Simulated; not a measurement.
# The cluster SnBr2− (doublet): one molecule under many settings

How do the results and run time of the cluster SnBr2− (doublet) respond when the settings are drawn wide?

Program: an electronic-structure code, Gaussian basis. Level of theory: the settings change from run to run. These are calculated values, not measurements.

1 further run of the same task is left out (set aside as unsound or not needed). Runs told in other sessions of the task aren't counted.

**1. The molecule**

An earlier PBE-D4 in a triple-zeta def2 set relaxation fixed the geometry. Sn takes a core potential in def2 sets; no spin-orbit term is included.

3 atoms, charge -1, spin multiplicity 2.

Atoms are counted from 1 here; the program's logs count them from 0.

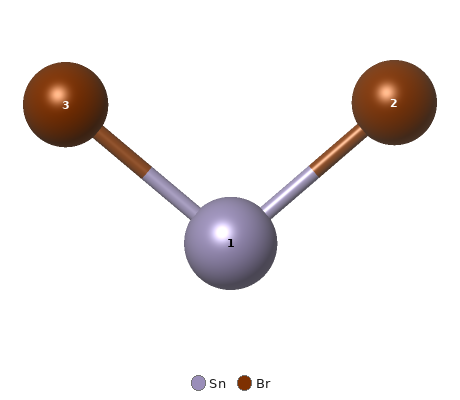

The structure; tin purple, bromine brown; atoms are numbered from 1 in the order of the file.

**2. r2SCAN50/def2-TZVPD**

This run has restricted open-shell orbitals, atoms shaken by 0.03 Å, D3(BJ) dispersion.

in.yaml reads:

```yaml
crystal:
  periodic: [false, false, false]
  atoms:
    - {symbol: Sn, position_ang: [1.100255, 0.405473, -0.125877]}
    - {symbol: Br, position_ang: [-0.095324, -0.646549, 2.055078]}
    - {symbol: Br, position_ang: [-0.999397, 0.244795, -1.887957]}
basis:
  gaussian: {orbitals: def2-TZVPD}
total_charge: -1
magnetization: {spin_polarized: false, initial_magnetization: 1}
hamiltonian: {xc: {name: r2SCAN50}, dispersion: d3bj}
output: {forces: true}
```

Command:

```bash
> dft run in.yaml --threads 4 --pin off --events-out ev --progress --plain --max-ram 3916MiB
```

What it wrote (excerpt; [...] marks lines left out):

```text
Warning: the engine holds no damping parameters fitted to this dispersion correction and functional, so the run takes those fitted to r2scan50 beside the three-body term, which d3bj leaves out (hamiltonian.dispersion, under Limitations)
Functional definition: r2SCAN50
  name "r2SCAN50"
  cite "Bursch, Neugebauer, Ehlert & Grimme, J. Chem. Phys. 156, 134105 (2022) doi:10.1063/5.0086040"
  cite "Furness, Kaplan, Ning, Perdew & Sun, J. Phys. Chem. Lett. 11, 8208 (2020) doi:10.1021/acs.jpclett.0c02405"
  cite "Furness, Kaplan, Ning, Perdew & Sun, J. Phys. Chem. Lett. 11, 9248 (2020) doi:10.1021/acs.jpclett.0c03077"
  parent r2scan
[...]
1229 factors; integrals over basis functions are off by at most 1.2e-3 eV
[...]
mean field -145929.06651944 eV, -5362.7942803154 hartree, gradient 2.2e-5 eV, S^2 0.750000; 0 other end points of the search recorded, 0 dependent functions left out
[...]
reference -145929.06653899 eV, -5362.7942810338 hartree; 47, 46 occupied and 123, 124 virtual orbitals, 1229 factors
Total energy: -145929.11066369 eV, -5362.7959025866 hartree
Atom 0 at     1.100255     0.405473    -0.125877 Å, force    -0.609196    -0.188190    -0.041921 eV/Å
Atom 1 at    -0.095324    -0.646549     2.055078 Å, force     0.176324     0.154948    -0.320969 eV/Å
Atom 2 at    -0.999397     0.244795    -1.887957 Å, force     0.432872     0.033243     0.362890 eV/Å
Dipole moment:     0.478551     0.162722    -0.016433 e Å
```

It took 13 s on 4 threads of Arm Neoverse V2, shared host; peak memory 0.63 GiB.

Largest force 0.639 eV/Å.

**3. rPW86-PBE/def2-mTZVPP**

Set apart from the defaults: atoms shaken by 0.03 Å, finite nuclei, D4 dispersion, the search for lower states set to full.

in.yaml reads:

```yaml
crystal:
  periodic: [false, false, false]
  atoms:
    - {symbol: Sn, position_ang: [1.084085, 0.406586, -0.085318]}
    - {symbol: Br, position_ang: [-0.144774, -0.614676, 2.053189]}
    - {symbol: Br, position_ang: [-0.970312, 0.181488, -1.893153]}
basis:
  gaussian: {orbitals: def2-mTZVPP, nuclear_model: gaussian}
total_charge: -1
magnetization: {spin_polarized: true, initial_magnetization: 1}
hamiltonian: {xc: {name: rPW86-PBE}, dispersion: d4}
scf: {lower_state_search: full}
output: {forces: true}
```

Same command.

What it wrote (excerpt; [...] marks lines left out):

```text
Functional definition: rPW86-PBE
  name "rPW86-PBE"
  cite "Murray, Lee & Langreth, J. Chem. Theory Comput. 5, 2754 (2009) doi:10.1021/ct900365q"
  cite "Perdew, Burke & Ernzerhof, Phys. Rev. Lett. 77, 3865 (1996) doi:10.1103/PhysRevLett.77.3865"
  parent pbe
[...]
1109 factors; their error is unknown
[...]
mean field -145979.67505513 eV, -5364.6541096984 hartree, gradient 4.0e-5 eV, S^2 0.751552; 3 other end points of the search recorded, 0 dependent functions left out
[...]
reference -145979.67514659 eV, -5364.6541130595 hartree; 47, 46 occupied and 61, 62 virtual orbitals, 1109 factors
Total energy: -145979.81570138 eV, -5364.6592783526 hartree
Atom 0 at     1.084085     0.406586    -0.085318 Å, force     0.180400     0.147368    -0.304654 eV/Å
Atom 1 at    -0.144774    -0.614676     2.053189 Å, force    -0.164329    -0.159060     0.367654 eV/Å
Atom 2 at    -0.970312     0.181488    -1.893153 Å, force    -0.016071     0.011692    -0.063000 eV/Å
Dipole moment:     0.419288     0.141078     0.023463 e Å
```

Run time: 11 s. Hardware: 4 threads of Arm Neoverse V2, shared host.

Largest force 0.433 eV/Å, ⟨S²⟩ 0.752.

**4. PBE0/def2-TZVPD**

Options: multiplicity 4, restricted open-shell orbitals, D4 dispersion.

in.yaml reads:

```yaml
crystal:
  periodic: [false, false, false]
  atoms:
    - {symbol: Sn, position_ang: [1.079869, 0.412681, -0.132645]}
    - {symbol: Br, position_ang: [-0.126186, -0.659587, 2.023689]}
    - {symbol: Br, position_ang: [-0.953693, 0.246916, -1.891044]}
basis:
  gaussian: {orbitals: def2-TZVPD}
total_charge: -1
magnetization: {spin_polarized: false, initial_magnetization: 3}
hamiltonian: {xc: {name: PBE0}, dispersion: d4}
output: {forces: true}
```

The command is unchanged.

What it wrote (excerpt; [...] marks lines left out):

```text
Functional definition: PBE0
  name "PBE0"
  cite "Adamo & Barone, J. Chem. Phys. 110, 6158 (1999) doi:10.1063/1.478522"
  cite "Perdew, Burke & Ernzerhof, Phys. Rev. Lett. 77, 3865 (1996) doi:10.1103/PhysRevLett.77.3865"
  parent pbe
[...]
1229 factors; integrals over basis functions are off by at most 1.2e-3 eV
[...]
mean field -145909.21727628 eV, -5362.0648340836 hartree, gradient 1.2e-8 eV, S^2 3.750000; 8 other end points of the search recorded, 0 dependent functions left out
[...]
reference -145909.21731227 eV, -5362.0648354061 hartree; 48, 45 occupied and 122, 125 virtual orbitals, 1229 factors
Total energy: -145909.32130245 eV, -5362.0686569749 hartree
Atom 0 at     1.079869     0.412681    -0.132645 Å, force    -0.198593    -0.084516     0.052717 eV/Å
Atom 1 at    -0.126186    -0.659587     2.023689 Å, force     0.269600    -0.127425     0.723864 eV/Å
Atom 2 at    -0.953693     0.246916    -1.891044 Å, force    -0.071007     0.211940    -0.776581 eV/Å
Dipole moment:    -0.173010    -0.065673     0.019795 e Å
```

It took 45 s on 4 threads of Arm Neoverse V2, shared host; peak memory 0.72 GiB.

Largest force 0.808 eV/Å.

**5. All runs side by side**

```tsv
level	charge	multiplicity	geometry	functions	energy (eV)	time
r2SCAN50/def2-TZVPD	-1	2	shaken	170	-145929.111	13 s
rPW86-PBE/def2-mTZVPP	-1	2	shaken	108	-145979.816	11 s
PBE0/def2-TZVPD	-1	4	relaxed	170	-145909.321	45 s
```

**6. Outcome**

```
quantity                        value
    runs                            3
quickest  rPW86-PBE/def2-mTZVPP, 11 s
 slowest        PBE0/def2-TZVPD, 45 s
```

The runs differ in state or geometry as well as level, so their energies can't be set against each other. PBE0/def2-TZVPD took 4 times as long as rPW86-PBE/def2-mTZVPP. The jobs differ in tasks and options as well as level.
